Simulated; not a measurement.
# He⁺ in 1s1: an all-electron calculation

Wanted: eigenvalues, radial structure and energy terms of the helium ion He+.

Method: scalar-relativistic Kohn-Sham, B86b exchange with PBE correlation, spin-unpolarised, spherical densities, point nucleus. Code: a radial shooting solver on a logarithmic mesh, Libxc functionals.

## 1. Starting point

| Property | Result |
| --- | --- |
| element | helium (Z = 2) |
| charge | +1 |
| electrons | 1 |
| configuration | 1s1 |

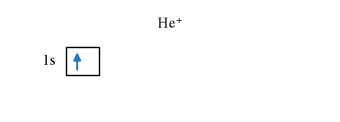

The shells outside the core, filled by Hund's rule for the drawing.

In the logs a row gives level, spin channel, occupation and eigenvalue; Etot, Ekin, Encl (electron-nucleus), Eh (Hartree) and Exc are energies, all in hartree; err is the last residual, it the number of iterations.

## 2. The calculation

The run's settings:

```text
Z 2
configuration 1s1 2s0 2p0
relativity scalar-relativistic
functional b86_mgc,pbe
spin unpolarised
nucleus point
c 137.035999084
```

Command:

```bash
> python run_ks.py task.json out
```

This one command runs every case of the session in turn.

The program printed:

```text
1s      1   1.0000          -1.44272902
2s      1   0.0000          -0.21889512
2p      1   0.0000          -0.18758231
Etot -1.9082251099389387
Ekin 1.893920801671619
Encl -3.891288782974527
Eh 0.6022462073320822
Exc -0.513103335968113
err 1.2884554757840416e-09
it 11
```

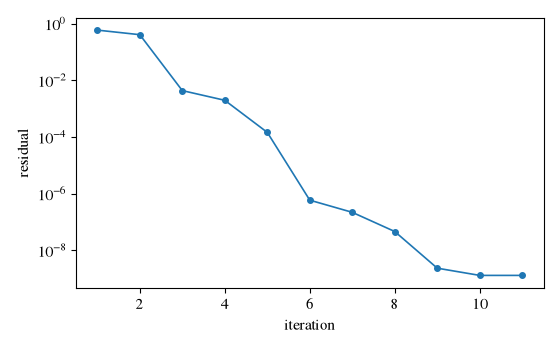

Residual of the self-consistent cycle.

## 3. Radial structure

From the orbitals of this run (lengths in bohr):

| level | occupation | energy (eV) | <r> | outermost maximum (interpolated) | 90 % within | nodes |
| --- | --- | --- | --- | --- | --- | --- |
| 1s | 1 | -39.259 | 0.7826 | 0.506 | 1.40 | 0 |

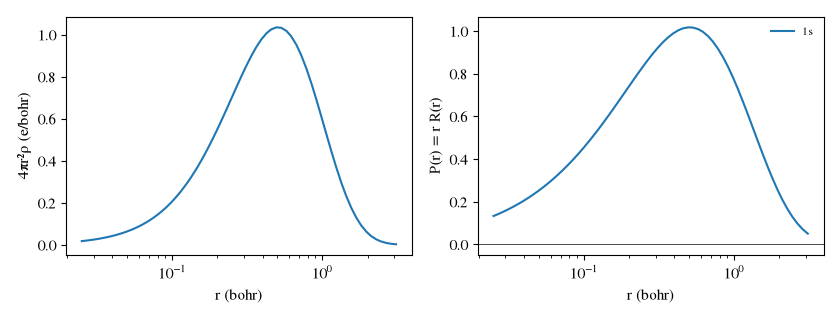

Left: shells in the radial density. Right: radial functions of the outer levels.

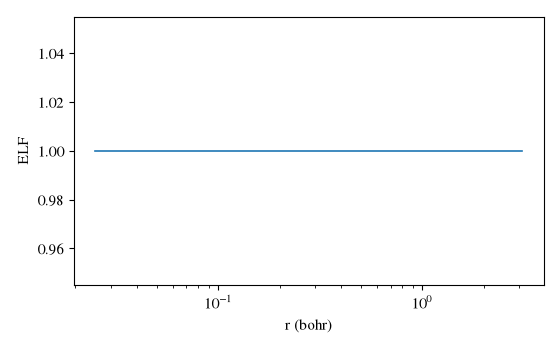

Electron localisation function against radius.

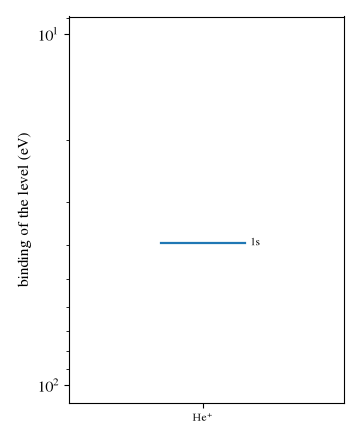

Level scheme on a logarithmic scale; filled levels blue, empty ones red.

Slater integrals of the outer shells (eV):

| integral | shells | value |
| --- | --- | --- |
| F0 | 1s, 1s | 32.776 |

X-ray form factor f at sin θ/λ (1/Å): 0.05: 0.98, 0.15: 0.88, 0.25: 0.71, 0.4: 0.46, 0.6: 0.24, 1: 0.07, 1.5: 0.02.

## 4. What came out

```
                        quantity                 value
                    total energy      -1.90823 hartree
exchange-correlation share of it               26.89 %
                            −T/E                0.9925
          highest occupied level        1s, -39.259 eV
    most extended occupied level  1s, <r> = 0.783 bohr
 radius at density 0.001 e/bohr³             2.03 bohr
    maxima of the radial density                     1
         ionisation energy, NIST    54.418 (theory) eV
```

The radial density shows 1 maxima for 1 occupied principal shells. The top level binds by 39.259 eV, 72 % of the NIST ionisation energy of 54.418 eV; the potential of a semilocal functional falls off too fast, so its top eigenvalue is too shallow. Spin polarisation and multiplet splitting are left out.

Run time: the run behind this took 0.03 s of wall time on one thread (processor not recorded).
